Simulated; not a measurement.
MgSi24: single-point calculation

The run: single-point calculation of MgSi24 (slab, 25 atoms in the cell). Method and program: DFT, LDA, plane waves, PAW, PAW set soft_1, no spin polarisation.

The structure derives from a Materials Project entry. Figures and captions count atoms from 1; the log counts them from 0 in places.

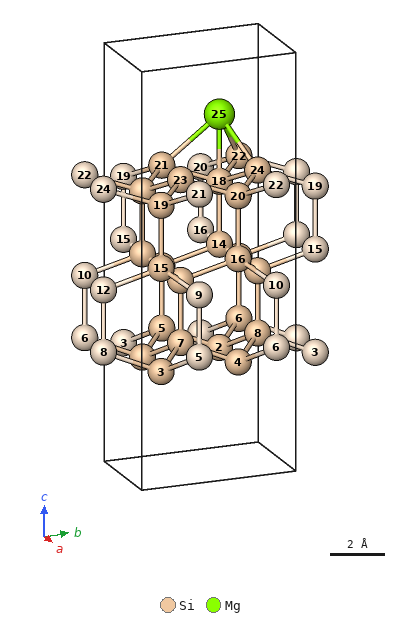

The structure (ball-and-stick view of the cell of the calculation, with the vacuum cut short, seen slightly off an axis; neighbours outside the cell are drawn fainter; atoms are numbered from 1 in the order of the input). An atom can appear more than once, as a periodic image. Near neighbours in the periodic cell (some may lie outside the picture): Si has 3 Si at 2.29 to 2.33 Å; Si has 4 Si at 2.29 to 2.38 Å; Si has 1 Mg at 2.54 Å and 4 Si at 2.29 to 2.38 Å; Si has 1 Mg at 2.88 Å and 3 Si at 2.29 Å; Mg has 4 Si at 2.54 to 2.88 Å.

The input
```yaml
crystal:
  lattice:
    - [7.6033702666, 0.0, 0.0]
    - [-3.8016851333, 6.5847118052, 0.0]
    - [0.0, 0.0, 22.4524755747]
  atoms:
    - { symbol: Si, position: [0.3333333333, 0.1666666667, 0.1781540742] }
    - { symbol: Si, position: [0.3333333333, 0.6666666667, 0.1781540742] }
    - { symbol: Si, position: [0.8333333333, 0.1666666667, 0.1781540742] }
    - { symbol: Si, position: [0.8333333333, 0.6666666667, 0.1781540742] }
    - { symbol: Si, position: [0.1666666667, 0.3333333333, 0.2134654946] }
    - { symbol: Si, position: [0.1666666667, 0.8333333333, 0.2134654946] }
    - { symbol: Si, position: [0.6666666667, 0.3333333333, 0.2134654946] }
    - { symbol: Si, position: [0.6666666667, 0.8333333333, 0.2134654946] }
    - { symbol: Si, position: [0.1666666667, 0.3333333333, 0.318198629] }
    - { symbol: Si, position: [0.1666666667, 0.8333333333, 0.318198629] }
    - { symbol: Si, position: [0.6666666667, 0.3333333333, 0.318198629] }
    - { symbol: Si, position: [0.6666666667, 0.8333333333, 0.318198629] }
    - { symbol: Si, position: [0.3333333333, 0.1666666667, 0.3520754171] }
    - { symbol: Si, position: [0.3333333333, 0.6666666667, 0.3520754171] }
    - { symbol: Si, position: [0.8333333333, 0.1666666667, 0.3520754171] }
    - { symbol: Si, position: [0.8333333333, 0.6666666667, 0.3520754171] }
    - { symbol: Si, position: [0.3333333333, 0.1666666667, 0.4580766846] }
    - { symbol: Si, position: [0.3333333333, 0.6666666667, 0.4580766846] }
    - { symbol: Si, position: [0.8333333333, 0.1666666667, 0.4580766846] }
    - { symbol: Si, position: [0.8333333333, 0.6666666667, 0.4580766846] }
    - { symbol: Si, position: [0.1666666667, 0.3333333333, 0.4878070366] }
    - { symbol: Si, position: [0.1666666667, 0.8333333333, 0.4878070366] }
    - { symbol: Si, position: [0.6666666667, 0.3333333333, 0.4878070366] }
    - { symbol: Si, position: [0.6666666667, 0.8333333333, 0.4878070366] }
    - { symbol: Mg, position: [0.3333333333, 0.6666666667, 0.5711098554] }
kpoints:
  mp_grid: { grid: [6, 6, 1], shift: [0.5, 0.5, 0.0] }
hamiltonian:
  xc: lda
  pseudopotentials: { kind: paw, paw: { folder: soft_1 } }
scf:
  occupations: { method: methfessel_paxton, width: 0.1 }
output:
  forces: true
  eigenvalues: true
efield:
  axis: 3
  dipole_correction: true
  ramp_width: 0.04
```

Hardware: 2 threads of Arm Neoverse N1, 98 GiB of memory available, shared host.

Command:
```bash
dft run input.yaml --threads 2 --pin off --max-ram 6144MiB --backend cpu --events-out ev --progress --plain --runs-dir out
```

The program's output
```
Warning: [file] the record states the generating functional pbe (its physics header spells it `PBE`), which answers neither for hamiltonian.xc's functional nor for the lda family's — results may be inconsistent (PPs are generated against a specific XC)
Warning: [file] the record states the generating functional pbe (its physics header spells it `PBE`), which answers neither for hamiltonian.xc's functional nor for the lda family's — results may be inconsistent (PPs are generated against a specific XC)
Warning: crystal.symmetry: narrowed to the stabiliser of the k-point mesh — unitary ops 6 → 2; excluded 4 operations that carry a point of the 6×6×1 mesh (shift [0.5, 0.5, 0]) off the mesh (the run samples exactly the mesh kpoints.mp_grid names, as under crystal.symmetry.detect: false, and its converged state has the mesh's symmetry, not the crystal's; ε∞, the Born charges and the force constants of a linear response (`dielectric:` by the response, `phonons.method: dfpt`) are averaged over those of the crystal's operations that the state keeps within a tolerance, where `mesh_tensors`, `unaveraged_element` or `gamma_mean_max_change_ev_ang2` stands beside them; a row that `dielectric.field_direction` solves alone is averaged likewise, with nothing beside; a Γ-centred mesh of equal divisions is mapped onto itself by every operation and keeps the whole group, as does a half-shifted one under kpoints.further_shifts: images)
Engine: dft, aarch64-unknown-linux-gnu
Pseudopotentials: kind: paw
Pseudopotential: Si, paw, valence charge 4, recommended cutoff 420 eV (normal), [file]
Pseudopotential: Mg, paw, valence charge 10, recommended cutoff 420 eV (normal), [file]
Functional definition: SPW92
  exchange = slater_x
  correlation = pw_c
Crystal: 25 atoms, lattice volume = 1124.106 Å³
Basis set: ecut = 420 eV, 21957 PW (Γ)
Bands: 78, of which v1, the nominal top of the filled ones, is band 53 counted from 1 (52 counted from 0)
Symmetry: 2 space group operations
k-points: 12 of 36 (time reversal used)
Non-local potential: Si, projectors of the file, l = 0: 2, l = 1: 2, l = 2: 1
Non-local potential: Mg, projectors of the file, l = 0: 3, l = 1: 2, l = 2: 1
PAW form: soft (Blöchl's): semilocal exchange-correlation on the pseudo side does not see the compensation charge
PAW frozen core: Si, regenerated for the run's functional, and the local potential with it (the file was generated under x = pbe(κ = 0.804, μ = 0.2195149727645171), c = pbe(β = 0.06672455060314922))
PAW frozen core: Mg, regenerated for the run's functional, and the local potential with it (the file was generated under x = pbe(κ = 0.804, μ = 0.2195149727645171), c = pbe(β = 0.06672455060314922))
PAW one-centre angular grid: Si, 110 points (default); XC on 64 Gauss nodes
PAW one-centre angular grid: Mg, 110 points (default); XC on 64 Gauss nodes
Initial density: superposition of atomic densities (neutral atoms: chi_scale 0, normalization atom)
Initial wavefunctions: pseudopotential atomic-orbital guess
Functional: x = slater, c = lda
SCF iter   1: F=—  HF=-16504.095967 eV  |F-HF|=—  |Δ(HF+E_count)|=         —  Δρ=3.00e-2  dr2=2.04e1  ethr=3.10e-3  p=-0.000 e·Å  D=-6.34e-7 V/Å  ΔV_dip=0.00 eV  dr2_dipole=9.00e-1  V_vac-E_F(+/−)=6.40/6.40 eV  ⟨swp⟩=10.1  Hψ=6001  notcnv=0  defer=15
efield: sawtooth ramp at fractional position 0.8546 (placed from the atoms, in the widest stretch of the axis that holds none; the zero of the levels goes with the place), width 0.0400; the density the first Hamiltonian is built on has a dipole p = -0.000 e·Å; the dipole correction subtracts the counter field D = -6.34e-7 V/Å, which shifts the + side's vacuum level by +0.00 eV against the − side's; the planar-averaged density in the ramp window peaks in size at 1.4e-6 e/Å³
preconditioner: auto → LDOS  [metal: Δε(μ)=0.009 eV  Ē_g=7.678 eV  σ=0.100 eV  W_gap=0.07  n_scr=108 (ndim 8)  ℏωp=11.0 eV  f_vac=0.462  D(μ)=24.84/eV (n_scr^D=176)  β→1.0]
SCF iter   2: F=—  HF=-16499.488551 eV  |F-HF|=—  |Δ(HF+E_count)|=    4.61e0  S|Δr|=    0.00e0  Δρ=1.06e-2  dr2=8.28e0  ethr=3.10e-3  p=0.684 e·Å  D=1.10e-1 V/Å  ΔV_dip=-2.47 eV  dr2_dipole=4.39e0  V_vac-E_F(+/−)=3.32/5.79 eV  ⟨swp⟩=4.6  Hψ=2045  notcnv=0  defer=199
SCF iter   3: F=—  HF=-16499.020715 eV  |F-HF|=—  |Δ(HF+E_count)|=   4.68e-1  S|Δr|=    0.00e0  Δρ=4.80e-3  dr2=2.13e0  ethr=3.10e-3  p=0.416 e·Å  D=6.70e-2 V/Å  ΔV_dip=-1.50 eV  dr2_dipole=1.19e-1  V_vac-E_F(+/−)=4.13/5.63 eV  ⟨swp⟩=3.7  Hψ=1424  notcnv=0  defer=199
SCF iter   4: F=—  HF=-16498.860031 eV  |F-HF|=—  |Δ(HF+E_count)|=   1.61e-1  S|Δr|=    0.00e0  Δρ=3.82e-3  dr2=1.64e0  ethr=2.01e-3  p=0.440 e·Å  D=7.09e-2 V/Å  ΔV_dip=-1.59 eV  dr2_dipole=8.84e-1  V_vac-E_F(+/−)=3.72/5.31 eV  ⟨swp⟩=3.2  Hψ=1084  notcnv=0  defer=197
SCF iter   5: F=—  HF=-16498.760971 eV  |F-HF|=—  |Δ(HF+E_count)|=   9.91e-2  S|Δr|=    0.00e0  Δρ=2.04e-3  dr2=3.34e-1  ethr=1.55e-3  p=0.335 e·Å  D=5.40e-2 V/Å  ΔV_dip=-1.21 eV  dr2_dipole=1.39e-1  V_vac-E_F(+/−)=3.79/5.00 eV  ⟨swp⟩=1.0  Hψ=799  notcnv=0  defer=197
SCF iter   6: F=—  HF=-16498.732731 eV  |F-HF|=—  |Δ(HF+E_count)|=   2.82e-2  S|Δr|=    0.00e0  Δρ=9.80e-4  dr2=4.76e-2  ethr=3.16e-4  p=0.266 e·Å  D=4.28e-2 V/Å  ΔV_dip=-0.96 eV  dr2_dipole=1.31e-2  V_vac-E_F(+/−)=3.87/4.83 eV  ⟨swp⟩=3.1  Hψ=1198  notcnv=0  defer=192
SCF iter   7: F=—  HF=-16498.729982 eV  |F-HF|=—  |Δ(HF+E_count)|=   2.75e-3  S|Δr|=    0.00e0  Δρ=5.14e-4  dr2=1.65e-2  ethr=4.49e-5  p=0.255 e·Å  D=4.11e-2 V/Å  ΔV_dip=-0.92 eV  dr2_dipole=2.29e-3  V_vac-E_F(+/−)=3.89/4.81 eV  ⟨swp⟩=2.2  Hψ=1094  notcnv=0  defer=192
SCF iter   8: F=—  HF=-16498.728336 eV  |F-HF|=—  |Δ(HF+E_count)|=   1.65e-3  S|Δr|=    0.00e0  Δρ=2.06e-4  dr2=2.36e-3  ethr=1.56e-5  p=0.256 e·Å  D=4.12e-2 V/Å  ΔV_dip=-0.92 eV  dr2_dipole=8.20e-5  V_vac-E_F(+/−)=3.88/4.81 eV  ⟨swp⟩=2.7  Hψ=1419  notcnv=0  defer=192
SCF iter   9: F=—  HF=-16498.728256 eV  |F-HF|=—  |Δ(HF+E_count)|=   7.93e-5  S|Δr|=    0.00e0  Δρ=8.72e-5  dr2=4.69e-4  ethr=2.23e-6  p=0.265 e·Å  D=4.26e-2 V/Å  ΔV_dip=-0.96 eV  dr2_dipole=2.11e-5  V_vac-E_F(+/−)=3.87/4.83 eV  ⟨swp⟩=2.7  Hψ=1207  notcnv=0  defer=192
SCF iter  10: F=—  HF=-16498.728229 eV  |F-HF|=—  |Δ(HF+E_count)|=   2.80e-5  S|Δr|=    0.00e0  Δρ=3.67e-5  dr2=6.89e-5  ethr=4.42e-7  p=0.269 e·Å  D=4.33e-2 V/Å  ΔV_dip=-0.97 eV  dr2_dipole=1.24e-8  V_vac-E_F(+/−)=3.87/4.84 eV  ⟨swp⟩=2.1  Hψ=1107  notcnv=0  defer=192
SCF iter  11: F=—  HF=-16498.728157 eV  |F-HF|=—  |Δ(HF+E_count)|=   7.18e-5  S|Δr|=    0.00e0  Δρ=1.60e-5  dr2=2.19e-5  ethr=6.50e-8  p=0.271 e·Å  D=4.37e-2 V/Å  ΔV_dip=-0.98 eV  dr2_dipole=7.72e-6  V_vac-E_F(+/−)=3.87/4.85 eV  ⟨swp⟩=2.2  Hψ=1391  notcnv=0  defer=192
SCF iter  12: F=—  HF=-16498.728157 eV  |F-HF|=—  |Δ(HF+E_count)|=   6.49e-7  S|Δr|=    0.00e0  Δρ=6.68e-6  dr2=3.13e-6  ethr=2.07e-8  p=0.272 e·Å  D=4.37e-2 V/Å  ΔV_dip=-0.98 eV  dr2_dipole=5.97e-7  V_vac-E_F(+/−)=3.87/4.85 eV  ⟨swp⟩=2.1  Hψ=1137  notcnv=0  defer=192
SCF iter  13: F=—  HF=-16498.728157 eV  |F-HF|=—  |Δ(HF+E_count)|=   5.72e-8  S|Δr|=    0.00e0  Δρ=3.12e-6  dr2=4.87e-7  ethr=2.96e-9  p=0.272 e·Å  D=4.37e-2 V/Å  ΔV_dip=-0.98 eV  dr2_dipole=4.60e-9  V_vac-E_F(+/−)=3.87/4.85 eV  ⟨swp⟩=2.1  Hψ=1132  notcnv=0  defer=192
SCF iter  14: F=-16498.728157 eV  HF=-16498.728157 eV  |F-HF|=5.42e-8  |Δ(HF+E_count)|=   1.84e-8  S|Δr|=    0.00e0  Δρ=1.28e-6  dr2=8.80e-8  ethr=9.43e-11  p=0.272 e·Å  D=4.37e-2 V/Å  ΔV_dip=-0.98 eV  dr2_dipole=3.74e-9  V_vac-E_F(+/−)=3.87/4.85 eV  ⟨swp⟩=24.9  Hψ=8566  notcnv=0
SCF 1 converged in 14 iterations: F = -16498.728157 eV  dr2 = 8.80e-8
  greatest PAW one-centre occupation: 1.000 electrons in one spin orbital (limit 2), on the Mg atom at site 24 (counted from 0), in its partial waves of l = 0
```

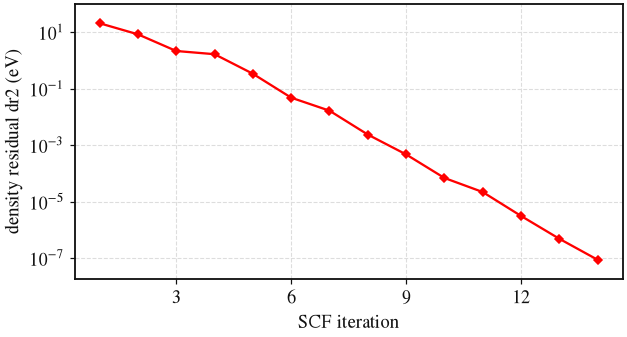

Convergence of the self-consistent field: density residual dr2 against the SCF iteration. The residual falls at every step.

```
SCF converged after 14 iterations
Stability not checked: this state was not tested for a lower state beside it, because cold or Methfessel-Paxton smearing, or corrected tetrahedra, fill the levels in a way that the test cannot read (fill_not_monotonic; see scf.lower_state_search)
Free energy (F): -16498.728157 eV
Harris-Foulkes:  -16498.728157 eV  (|F-HF|=5.42e-8)
Internal energy: -16498.711218 eV  (E = F + TS)
E sigma→0 (E₀):  -16498.723922 eV
Entropy (-TS):   -0.016940 eV (-0.678 meV/atom)
Fermi energy:    0.265142 eV
Step filling:    the computed levels leave a gap of 0.0029 eV = 0.0 smearing widths at the electron count; against every level under it full and every level over it empty, smearing changes F+E_penalty+E_count by -6.111 meV and its σ→0 estimate by -1.876 meV
Dipole field:    D = 0.043707 V/Å  (p = 0.271514 e·Å, saw-weighted, corrected)
Work function:   Φ+ = 3.8671 eV   Φ− = 4.8484 eV
Levels:          The Fermi level and band energies are counted from a zero that moves with the ramp; work functions are not
--- Per-component energies (eV) ---
  E_band       = -860.729526
  E_kinetic    = 1041.042706
  E_local      = -25584.618919  (includes V_loc(G=0)·N_el)
  E_nonlocal   = 772.530192
  E_hartree    = 12090.316255
  E_xc         = -1364.068460
  E_vxc        = -1178.457570  (∫ρ·V_xc dr)
  E_paw        = -11918.672638  (= ΣΔE_a)
  E_vpaw       = -93.740763  (= ΣTr[D̂ρ^β])
  E_aug_tail   = 0.000774  (compensation charges beyond the density's cutoff)
  E_efield     = 0.005933  (sawtooth field / dipole correction)
  E_vefield    = 1.852289  (∫n·V_field dr)
  E_ewald      = 8462.578521
  E_core_change = 2.174419  (= ΣΔE_core)
  E_smearing   = -0.016940  (= −TS)
  E_closure    = -0.000000  (closes the sum)
  Σ components = -16498.728157   (vs F -16498.728157, Δ=0.00e0)
--- Forces (eV/Å), atoms counted from 1 ---
  atom   1  Si    -0.04341009    -0.00866216     0.60341056
  atom   2  Si    -0.00841359     0.00485759     0.61071994
  atom   3  Si     0.01804986    -0.01042109     0.59878011
  atom   4  Si    -0.01420339     0.04192532     0.60341056
  atom   5  Si     0.01193533     0.04450703    -0.77349140
  atom   6  Si     0.05604991    -0.03236043    -0.77498715
  atom   7  Si     0.01430362    -0.00825820    -0.87805252
  atom   8  Si    -0.03257655    -0.03258981    -0.77349140
  atom   9  Si     0.00543655     0.04014993     0.16512229
  atom  10  Si     0.04917679    -0.02839223     0.16332473
  atom  11  Si     0.01005445    -0.00580494     0.16511397
  atom  12  Si    -0.03205259    -0.02478316     0.16512229
  atom  13  Si    -0.04179538    -0.01123392    -0.01618710
  atom  14  Si    -0.00766433     0.00442500     0.03232567
  atom  15  Si     0.02634837    -0.01521224    -0.01043865
  atom  16  Si    -0.01116883     0.04181282    -0.01618710
  atom  17  Si     0.12204855     0.07216252    -0.17531908
  atom  18  Si    -0.00336407     0.00194225    -2.31770237
  atom  19  Si    -0.12454531     0.07190627    -0.18500026
  atom  20  Si    -0.00147030    -0.14177840    -0.17531908
  atom  21  Si     0.00114598     0.26431902     0.95980030
  atom  22  Si     0.23058778    -0.13312991     0.96292800
  atom  23  Si     0.00411774    -0.00237738     0.10724279
  atom  24  Si    -0.22833399    -0.13315196     0.95980030
  atom  25  Mg    -0.00025458     0.00014698    -0.00081357
  max |Σ_I F_I| component: 1.12e-4 eV/Å
--- Band table (eV; the first three rows and the last of 12) ---
  k-point 0: bands = ["-75.6954", "-43.1661", "-43.0998", "-43.0997", "-11.5677", "-10.8026", "-9.8309", "-9.6158", "-9.5941", "-9.3367", "-8.9153", "-8.8349", "-8.6346", "-7.8205", "-7.7893", "-7.5994", "-7.4388", "-7.2852", "-7.2718", "-6.7670", "-6.4940", "-6.4524", "-5.8863", "-5.7374", "-5.5550", "-5.5440", "-3.7712", "-3.4999", "-3.4692", "-3.4271", "-2.8092", "-2.5840", "-2.5469", "-2.4305", "-2.2351", "-2.1003", "-2.0236", "-1.8942", "-1.8883", "-1.6205", "-1.5046", "-1.2975", "-1.2725", "-1.0858", "-0.9731", "-0.9173", "-0.7135", "-0.7048", "-0.5204", "-0.4894", "-0.1733", "0.1449", "0.2398", "0.2562", "0.3535", "0.5571", "1.0980", "1.2002", "1.5019", "1.5895", "1.7570", "1.7972", "2.0858", "2.1651", "2.3885", "2.4695", "2.5590", "2.7501", "2.7827", "2.9831", "3.0940", "3.1676", "3.2412", "3.4821", "3.5141", "3.5799", "3.7617", "3.8370"]
  k-point 1: bands = ["-75.6954", "-43.1661", "-43.0998", "-43.0997", "-11.3628", "-10.6007", "-10.1992", "-9.7864", "-9.6140", "-9.4327", "-9.2654", "-9.0249", "-8.5814", "-8.4090", "-7.9795", "-7.5134", "-7.3491", "-6.9361", "-6.6444", "-6.4950", "-6.0781", "-5.7600", "-5.6471", "-5.5437", "-5.1220", "-4.5806", "-3.9299", "-3.8860", "-3.6889", "-3.5048", "-3.2201", "-3.1112", "-2.9705", "-2.6593", "-2.6133", "-2.4121", "-2.3699", "-2.2477", "-2.0010", "-1.9004", "-1.8600", "-1.8211", "-1.7771", "-1.4650", "-1.4373", "-1.1101", "-0.8964", "-0.7275", "-0.5645", "-0.4643", "-0.3087", "-0.1958", "0.2368", "0.3162", "0.4339", "0.6479", "1.3595", "1.5154", "1.8528", "2.2127", "2.2345", "2.5006", "2.6109", "2.7677", "2.7852", "2.9384", "2.9701", "3.0225", "3.1634", "3.2566", "3.3172", "3.4823", "3.6260", "3.7301", "3.7873", "3.8675", "3.9609", "4.0589"]
  k-point 2: bands = ["-75.6954", "-43.1661", "-43.0998", "-43.0997", "-11.0011", "-10.7646", "-10.2415", "-9.9972", "-9.8540", "-9.2908", "-9.2235", "-9.1022", "-8.9840", "-8.5618", "-8.0656", "-7.4753", "-7.2450", "-6.6904", "-6.4748", "-5.8064", "-5.7601", "-5.6309", "-5.5487", "-4.8040", "-4.4920", "-4.2765", "-3.9894", "-3.9157", "-3.7687", "-3.6257", "-3.5915", "-3.4513", "-3.3758", "-3.1144", "-3.0372", "-2.8323", "-2.7813", "-2.5397", "-2.3295", "-2.2992", "-2.0976", "-1.9639", "-1.8928", "-1.8365", "-1.5040", "-1.3092", "-0.8121", "-0.6510", "-0.6097", "-0.4579", "-0.2651", "-0.0013", "0.2272", "0.3698", "0.3896", "0.5515", "1.3277", "1.6951", "1.9630", "2.1914", "2.3713", "2.4356", "2.7632", "2.8856", "3.0231", "3.1595", "3.3569", "3.4899", "3.6724", "3.7730", "3.9286", "3.9647", "4.0812", "4.1963", "4.3061", "4.3733", "4.4378", "4.4857"]
  k-point 11: bands = ["-75.6954", "-43.1661", "-43.0998", "-43.0997", "-11.1206", "-10.6512", "-10.3542", "-9.8859", "-9.5732", "-9.5419", "-9.3551", "-8.9075", "-8.8139", "-8.7831", "-7.7664", "-7.7402", "-7.0390", "-7.0243", "-6.2122", "-6.1608", "-5.9068", "-5.6117", "-5.2552", "-5.2194", "-4.7448", "-4.0145", "-3.9772", "-3.9681", "-3.7692", "-3.6780", "-3.4598", "-3.3381", "-3.3283", "-3.2325", "-3.1563", "-2.6020", "-2.5268", "-2.5237", "-2.3770", "-2.2244", "-2.0691", "-1.9191", "-1.7968", "-1.7064", "-1.4826", "-1.1263", "-0.7946", "-0.6750", "-0.5450", "-0.4151", "-0.3282", "-0.0735", "0.1700", "0.4013", "0.4271", "0.5859", "1.2823", "1.5264", "1.8862", "1.9926", "2.4133", "2.6013", "2.6502", "2.7653", "2.9379", "2.9407", "3.3299", "3.4052", "3.6543", "3.6742", "3.7663", "3.9149", "4.0840", "4.1103", "4.2457", "4.2865", "4.3479", "4.4513"]
```

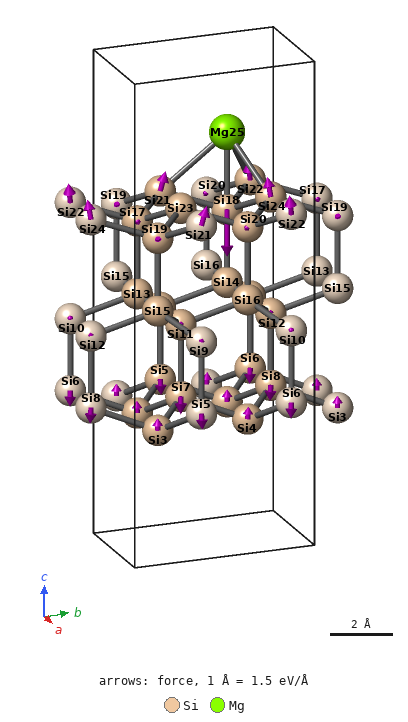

Forces on the atoms as pink arrows (ball-and-stick view of the cell of the calculation, with the vacuum cut short, seen slightly off an axis; neighbours outside the cell are drawn fainter; atoms are numbered from 1 in the order of the input); the smallest are left out. The largest act on Si18 (2.32 eV/Å); Si21, Si22, Si24 (1.00 eV/Å); Si7 (0.88 eV/Å); Si6 (0.78 eV/Å), among others. The geometry is not a stationary point of this energy.

Summary

- outcome: converged
- electrons treated: 106
- free energy: −16498.7282 eV
- Fermi energy: 0.265 eV
- gap on the k-point mesh: none (metallic)
- largest force (length of the vector): 2.318 eV/Å
- wall time: 2.4 min (CPU time 4.8 min)
- peak memory: 1.7 GiB

Settings chosen away from the usual ones: scf.occupations.method set to methfessel_paxton (from gaussian); scf.occupations.width set to 0.1 (from 0.05); kpoints.mp_grid.shift set to [0.5, 0.5, 0.0]; basis.ecutwfc removed. Warnings of the run: the PAW datasets were made with another functional; the k-point mesh lowers the symmetry that the run can use.
